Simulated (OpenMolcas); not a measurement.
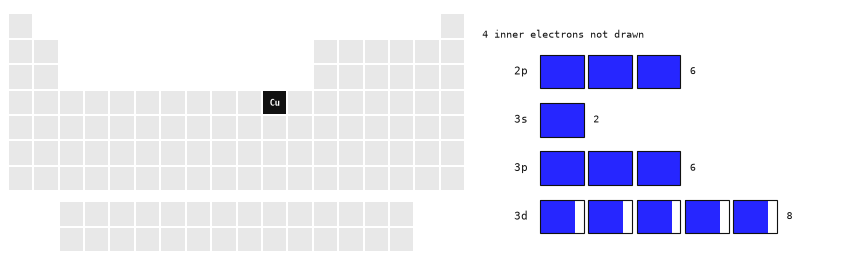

*Left, the place of copper in the periodic table; right, the outer shells of the leading configuration of the lowest level: a box for each of the 2l + 1 orbitals, shaded by the share of the shell that is filled, with the electron count at the right.*

## Cu³⁺: multiconfigurational calculation

Cu³⁺, among 5 point charges of −2.5 e at 2.08 Å, square pyramid (C4v), axial distortion 1.1, whose field is part of the energies. Computed at this level: state-averaged CASSCF, active space 8 electrons in the shell 3d, basis ANO-RCC-VDZP, DKH2 scalar Hamiltonian, spin-orbit coupling by RASSI with atomic mean-field integrals (OpenMolcas).

Log (extracts):
```
--- SEWARD ---
Basis set label: CU.ANO-RCC...5S4P2D1F.

      Electronic valence basis set:
      ------------------
      Associated Effective Charge  29.000000 au
      Associated Actual Charge     29.000000 au
      Nuclear Model: Point charge

      Shell  nPrim  nBasis  Cartesian Spherical Contaminant
         s      21       5        X
         p      15       4        X
         d      10       2                 X
         f       6       1                 X
                  Relativistic Douglas-Kroll-Hess integrals:
                    - DKH order of Hamiltonian: 2
                    - DKH order of Properties : 0
                  Atomic mean-field integrals
--- RASSCF ---
Wave function specifications:
      -----------------------------

      Number of closed shell electrons          18
      Number of electrons in active shells       8
      Max number of holes in RAS1 space          0
      Max nr of electrons in RAS3 space          0
      Number of inactive orbitals                9
      Number of active orbitals                  5
      Number of secondary orbitals              20
      Spin quantum number                      1.0
      State symmetry                             1
Orbital specifications:
      -----------------------

      Symmetry species                           1
                                                 a
      Frozen orbitals                            0
      Inactive orbitals                          9
      Active orbitals                            5
      RAS1 orbitals                              0
      RAS2 orbitals                              5
      RAS3 orbitals                              0
      Secondary orbitals                        20
      Deleted orbitals                           0
      Number of basis functions                 34
      Number of CSFs                            10
      Number of root(s) required                10
      Iter CI   SX   CI       RASSCF       Energy    max ROT     max BLB   max BLB  Level Ln srch  Step   QN
          iter iter root      energy       change     param      element    value   shift minimum  type update
 Nr of preliminary CI iterations:   1
      Total energies have been shifted. Add                -1000.00 au
        1   1    8    0  -659.83660989    0.00E+00   1.55E-01*  14  27 1  8.14E-01*  0.00   0.00    SX    NO
        2   1    9    0  -660.15641689   -3.20E-01* -8.20E-02    9  22 1  4.85E-01*  0.07   0.00    SX    NO
        3   1    8    0  -660.20902258   -5.26E-02* -6.42E-02    8  21 1 -2.81E-01*  0.00   0.00    SX    NO
        4   1    8    0  -660.23280947   -2.38E-02* -5.26E-02    9  22 1  2.29E-01*  0.00   0.00    SX    NO
        5   1    8    0  -660.24245570   -9.65E-03* -2.16E-02    8  21 1 -1.87E-01*  0.00   0.54    LS   YES
        6   1    7    0  -660.26765356   -2.52E-02* -2.80E-03   14  27 1  1.85E-02*  0.00   1.11    QN   YES
        7   1    6    0  -660.26792381   -2.70E-04* -4.30E-04    9  22 1  1.30E-03*  0.00   0.96    QN   YES
        8   1    5    0  -660.26792485   -1.04E-06* -1.10E-04   12  15 1 -1.23E-04*  0.00   1.14    QN   YES
        9   1    4    0  -660.26792489   -4.43E-08* -1.24E-05    8  21 1 -2.91E-05   0.00   1.11    QN   YES
       10   1    3    0  -660.26792490   -1.12E-09  -9.70E-07    9  22 1 -6.07E-06   0.00   1.04    QN   YES
      Convergence after 10 iterations
       11   1    3    0  -660.26792490   -2.57E-11  -9.70E-07   12  31 1  9.46E-07   0.00   1.04    QN   YES
      Natural orbitals and occupation numbers for root  1
      sym 1:   1.198217   1.801783   2.000000   1.198217   1.801783
      Natural orbitals and occupation numbers for root  2
      sym 1:   1.801783   1.198217   2.000000   1.801783   1.198217
      Natural orbitals and occupation numbers for root  3
      sym 1:   1.000000   2.000000   1.000000   2.000000   2.000000
::    RASSCF root number  1 Total energy:  -1660.30834239
::    RASSCF root number  2 Total energy:  -1660.30834239
::    RASSCF root number  3 Total energy:  -1660.30692383
::    RASSCF root number  4 Total energy:  -1660.29566161
::    RASSCF root number  5 Total energy:  -1660.29432900
::    RASSCF root number  6 Total energy:  -1660.29243609
::    RASSCF root number  7 Total energy:  -1660.29243609
::    RASSCF root number  8 Total energy:  -1660.21529705
::    RASSCF root number  9 Total energy:  -1660.18274026
::    RASSCF root number 10 Total energy:  -1660.18274026
--- RASSCF ---
Wave function specifications:
      -----------------------------

      Number of closed shell electrons          18
      Number of electrons in active shells       8
      Max number of holes in RAS1 space          0
      Max nr of electrons in RAS3 space          0
      Number of inactive orbitals                9
      Number of active orbitals                  5
      Number of secondary orbitals              20
      Spin quantum number                      0.0
      State symmetry                             1
Orbital specifications:
      -----------------------

      Symmetry species                           1
                                                 a
      Frozen orbitals                            0
      Inactive orbitals                          9
      Active orbitals                            5
      RAS1 orbitals                              0
      RAS2 orbitals                              5
      RAS3 orbitals                              0
      Secondary orbitals                        20
      Deleted orbitals                           0
      Number of basis functions                 34
      Number of CSFs                            15
      Number of root(s) required                15
      Iter CI   SX   CI       RASSCF       Energy    max ROT     max BLB   max BLB  Level Ln srch  Step   QN
          iter iter root      energy       change     param      element    value   shift minimum  type update
 Nr of preliminary CI iterations:   1
      Total energies have been shifted. Add                -1000.00 au
        1   1    7    0  -660.17149676    0.00E+00   3.29E-03   13  26 1 -1.24E-02*  0.00   0.00    SX    NO
        2   1    7    0  -660.17157557   -7.88E-05* -2.23E-03    8  21 1 -1.13E-02*  0.00   0.00    SX    NO
        3   1    7    0  -660.17159369   -1.81E-05* -2.02E-03    7  22 1  8.25E-03*  0.00   0.00    SX    NO
        4   1    7    0  -660.17160626   -1.26E-05* -1.75E-03    9  20 1 -7.42E-03*  0.00   0.00    SX    NO
        5   1    7    0  -660.17161591   -9.64E-06* -8.11E-04    7  22 1  6.42E-03*  0.00   0.53    LS   YES
        6   1    5    0  -660.17164576   -2.99E-05*  5.67E-06   12  25 1 -2.85E-05   0.00   1.00    QN   YES
        7   1    4    0  -660.17164576   -7.38E-10   1.73E-06    9  20 1 -2.80E-06   0.00   1.07    QN   YES
      Convergence after  7 iterations
        8   1    4    0  -660.17164576   -1.59E-11   1.73E-06   13  26 1  6.51E-07   0.00   1.07    QN   YES
      Natural orbitals and occupation numbers for root  1
      sym 1:   1.866168   0.770780   1.735900   1.866168   1.760984
      Natural orbitals and occupation numbers for root  2
      sym 1:   1.370392   1.629608   2.000000   1.370392   1.629608
      Natural orbitals and occupation numbers for root  3
      sym 1:   1.629608   1.370392   2.000000   1.629608   1.370392
::    RASSCF root number  1 Total energy:  -1660.23242276
::    RASSCF root number  2 Total energy:  -1660.22109802
::    RASSCF root number  3 Total energy:  -1660.22109802
::    RASSCF root number  4 Total energy:  -1660.21400338
::    RASSCF root number  5 Total energy:  -1660.20520917
::    RASSCF root number  6 Total energy:  -1660.20444463
::    RASSCF root number  7 Total energy:  -1660.20150061
::    RASSCF root number  8 Total energy:  -1660.17574816
::    RASSCF root number  9 Total energy:  -1660.17574816
::    RASSCF root number 10 Total energy:  -1660.15683123
::    RASSCF root number 11 Total energy:  -1660.15435902
::    RASSCF root number 12 Total energy:  -1660.14630169
::    RASSCF root number 13 Total energy:  -1660.14630169
::    RASSCF root number 14 Total energy:  -1660.14344818
::    RASSCF root number 15 Total energy:  -1659.97617176
--- RASSI ---
SPIN-FREE ENERGIES:
  (Shifted by EMIN (a.u.) =      -1660.3083423852)

 SF State       Relative EMIN(au)   Rel lowest level(eV)    D:o, cm**(-1)      L_eff

     1             0.0000000000        0.0000000000              0.0000         3.0
     2             0.0000000000        0.0000000000              0.0000         3.0
     3             0.0014185544        0.0386008326            311.3367         3.0
     4             0.0126807785        0.3450615608           2783.1092         2.9
     5             0.0140133835        0.3813235901           3075.5822         3.0
     6             0.0159062921        0.4328322590           3491.0276         3.0
     7             0.0159062921        0.4328322590           3491.0276         3.0
    11             0.0759196300        2.0658783759          16662.4328         2.3
    12             0.0872443699        2.3740402459          19147.9259         2.1
    13             0.0872443699        2.3740402459          19147.9259         2.1
     8             0.0930453364        2.5318925885          20421.0909         1.3
    14             0.0943390002        2.5670949716          20705.0173         2.2
    15             0.1031332197        2.8063978759          22635.1254         2.1
    16             0.1038977510        2.8272018313          22802.9206         4.0
    17             0.1068417732        2.9073127591          23449.0588         3.8
     9             0.1256021273        3.4178079980          27566.4806         1.1
    10             0.1256021273        3.4178079980          27566.4806         1.1
    18             0.1325942272        3.6080727305          29101.0691         4.0
    19             0.1325942272        3.6080727305          29101.0691         4.0
    20             0.1515111553        4.1228285687          33252.8550         3.9
    21             0.1539833693        4.1901009367          33795.4432         3.9
    22             0.1620406974        4.4093520043          35563.8223         4.0
    23             0.1620406974        4.4093520043          35563.8223         4.0
    24             0.1648942084        4.4869999951          36190.0956         4.0
    25             0.3321706213        9.0388230771          72903.0247         0.1
     Dipole printing threshold changed to   1.00000000E+00

++ Dipole transition strengths (spin-free states):
   -----------------------------------------------
     for osc. strength at least  1.00000000E+00

  ( Max oscillator strength is only    3.6776037211028374E-006 )
--
Eigenvalues of complex Hamiltonian:
   -----------------------------------
  (Shifted by EMIN (a.u.) =      -1660.3083423852)

 SO State       Relative EMIN(au)   Rel lowest level(eV)    D:o, cm**(-1)     J-value

     1            -0.0061277439        0.0000000000              0.0000         1.8
     2            -0.0059377080        0.0051711407             41.7081         1.7
     3            -0.0040930771        0.0553661035            446.5577         2.9
     4            -0.0040930771        0.0553661035            446.5577         2.9
     5            -0.0032014468        0.0796286002            642.2480         3.3
     6             0.0035645951        0.2637419801           2127.2225         1.7
     7             0.0035645951        0.2637419801           2127.2225         1.7
     8             0.0043133783        0.2841174087           2291.5614         2.1
     9             0.0075942859        0.3733954535           3011.6374         3.8
    10             0.0081924203        0.3896715195           3142.9128         3.6
    11             0.0081924203        0.3896715195           3142.9128         3.6
    12             0.0084594582        0.3969379908           3201.5208         1.1
    13             0.0086675924        0.4026016095           3247.2010         3.4
    14             0.0142598226        0.5547739463           4474.5536         2.7
    15             0.0142598226        0.5547739463           4474.5536         2.7
    16             0.0158129228        0.5970359542           4815.4197         2.5
    17             0.0173614842        0.6391744590           5155.2897         2.9
    18             0.0205639455        0.7263178701           5858.1487         1.5
    19             0.0211612601        0.7425716270           5989.2441         1.8
    20             0.0211612601        0.7425716270           5989.2441         1.8
    21             0.0214782509        0.7511973879           6058.8155         2.0
    22             0.0757740625        2.2286616882          17975.3688         2.0
    23             0.0845581468        2.4676887987          19903.2524         1.8
    24             0.0845581468        2.4676887987          19903.2524         1.8
    25             0.0935305590        2.7118405730          21872.4693         1.8
    26             0.0937128300        2.7168004176          21912.4731         1.3
    27             0.0959277674        2.7770719370          22398.5957         1.6
    28             0.0959277674        2.7770719370          22398.5957         1.6
    29             0.1017426121        2.9353019211          23674.8066         1.1
    30             0.1040698444        2.9986291370          24185.5751         1.6
    31             0.1071193568        3.0816105969          24854.8657         1.6
    32             0.1244697513        3.5537388837          28662.8371         1.1
    33             0.1251897975        3.5733323390          28820.8690         1.1
    34             0.1259977918        3.5953189830          28998.2032         1.3
    35             0.1259977918        3.5953189830          28998.2032         1.3
    36             0.1277713770        3.6435806973          29387.4602         1.1
    37             0.1278148420        3.6447634405          29396.9997         0.9
    38             0.1327738455        3.7797047999          30485.3751         2.8
    39             0.1327738455        3.7797047999          30485.3751         2.8
    40             0.1517856336        4.2970419071          34657.9803         3.4
    41             0.1541813917        4.3622338062          35183.7884         3.5
Weights of the five most important spin-orbit-free states for each spin-orbit state.

 SO State  Total energy (au)           Spin-free states, spin, and weights
 -------------------------------------------------------------------------------------------------------
    1        -0.006128       1 1.0  0.4895    2 1.0  0.4895    4 1.0  0.0098    6 1.0  0.0048    7 1.0  0.0048
    2        -0.005938       1 1.0  0.4907    2 1.0  0.4907    6 1.0  0.0086    7 1.0  0.0086   16 0.0  0.0015
    3        -0.004093       2 1.0  0.5001    3 1.0  0.4431    5 1.0  0.0405    4 1.0  0.0089    1 1.0  0.0036
    4        -0.004093       1 1.0  0.5001    3 1.0  0.4431    5 1.0  0.0405    4 1.0  0.0089    2 1.0  0.0036
    5        -0.003201       3 1.0  0.6324    2 1.0  0.1565    1 1.0  0.1565    7 1.0  0.0270    6 1.0  0.0270
    6         0.003565       3 1.0  0.4700    2 1.0  0.2706    1 1.0  0.1943    5 1.0  0.0430    4 1.0  0.0206
    7         0.003565       3 1.0  0.4700    1 1.0  0.2706    2 1.0  0.1943    5 1.0  0.0430    4 1.0  0.0206
    8         0.004313       2 1.0  0.4633    1 1.0  0.4633    6 1.0  0.0354    7 1.0  0.0354   14 0.0  0.0025
    9         0.007594       4 1.0  0.6611    7 1.0  0.1679    6 1.0  0.1679   11 0.0  0.0020   24 0.0  0.0005
   10         0.008192       4 1.0  0.3983    7 1.0  0.2269    6 1.0  0.1868    5 1.0  0.1515    3 1.0  0.0158
   11         0.008192       4 1.0  0.3983    6 1.0  0.2269    7 1.0  0.1868    5 1.0  0.1515    3 1.0  0.0158
   12         0.008459       3 1.0  0.3442    1 1.0  0.3232    2 1.0  0.3232   15 0.0  0.0040    6 1.0  0.0027
```

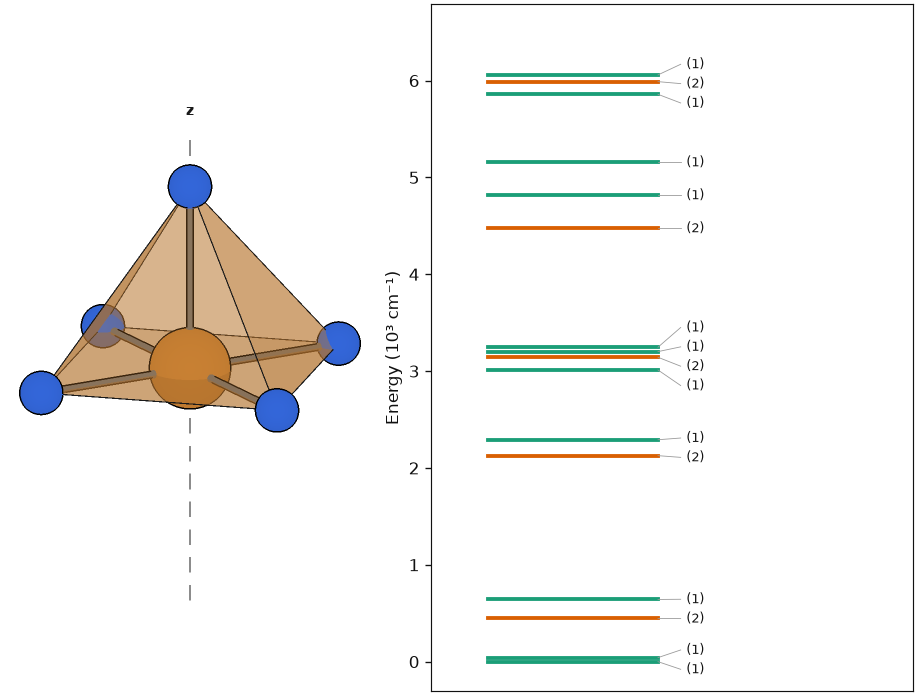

*Cu³⁺ (3d⁸) among 5 point charges of −2.5 e at 2.08 Å, arranged as: square pyramid (C4v), axial distortion 1.1, with its levels. Labels give the representation in O, Td, D4 or D3 as the site allows (double group for half-integer spin) where it could be assigned and, in brackets, the degeneracy; spin-free states, where drawn, share the zero of the spin-orbit levels.*

The ground level is non-degenerate, 100 % from states of spin multiplicity 3. The next level lies at 42 cm⁻¹.

The input:
```
&GATEWAY
Coord
1

Cu 0.0 0.0 0.0
Basis=ANO-RCC-VDZP
Group=NoSym
NoMove
AngMom=0.0 0.0 0.0
AMFI
XField
5 Angstrom 0
2.080000 0.000000 0.000000 -2.500000
0.000000 2.080000 0.000000 -2.500000
-2.080000 0.000000 0.000000 -2.500000
0.000000 -2.080000 0.000000 -2.500000
0.000000 0.000000 2.288000 -2.500000
&SEWARD
&RASSCF
FileOrb=start.orb
Symmetry=1
Spin=3
nActEl=8 0 0
Inactive=9
Ras2=5
CIRoot=10 10 1
SDav=10
CIMx=300
Iter=120 100
PrWF=0.3
OrbListing=Nothing
MaxOrb=0
>>> COPY $Project.JobIph JOB001
&RASSCF
FileOrb=start.orb
Symmetry=1
Spin=1
nActEl=8 0 0
Inactive=9
Ras2=5
CIRoot=15 15 1
SDav=15
CIMx=300
Iter=120 100
PrWF=0.3
OrbListing=Nothing
MaxOrb=0
>>> COPY $Project.JobIph JOB002
&RASSI
NrOfJobIphs=2 10 15
1 2 3 4 5 6 7 8 9 10
1 2 3 4 5 6 7 8 9 10 11 12 13 14 15
IphNames
JOB001
JOB002
EJob
SpinOrbit
DIPRint=1.0
SOCoupling=1000.0
Subsets=2
Property=9
'ANGMOM' 1 'ANGMOM' 2 'ANGMOM' 3 'MLTPL  1' 1 'MLTPL  1' 2 'MLTPL  1' 3
'AMFI' 1 'AMFI' 2 'AMFI' 3
SOProperty=3
'ANGMOM' 1 'ANGMOM' 2 'ANGMOM' 3
```

The file start.orb holds starting orbitals from an earlier step. A driver script formed the levels outside the program, from RASSI's spin-orbit matrix and the active-space energies, averaged over the components of each term or state.

Launched with:
```bash
OMP_NUM_THREADS=1 MOLCAS_MEM=1689 MOLCAS_PROJECT=a pymolcas a.inp > a.log  # once for each step of the input, in one work folder
```

Results in brief:

| quantity | value |
| --- | --- |
| outcome | converged |
| energy of the lowest spin-free term | −1660.30834 hartree |
| energy of the lowest spin-orbit level | −1660.31447 hartree |
| largest spread among components of a term | 0.0 cm⁻¹ |
| hardware | 1 thread of Arm Neoverse V2, 128 GiB of memory available, shared host |
| wall time | 4.4 s |

Notes:

Without dynamic correlation the splittings between terms come out too large, often by 20 to 50 %. Limits: point charges lack covalency, field too small at true ligand charges.
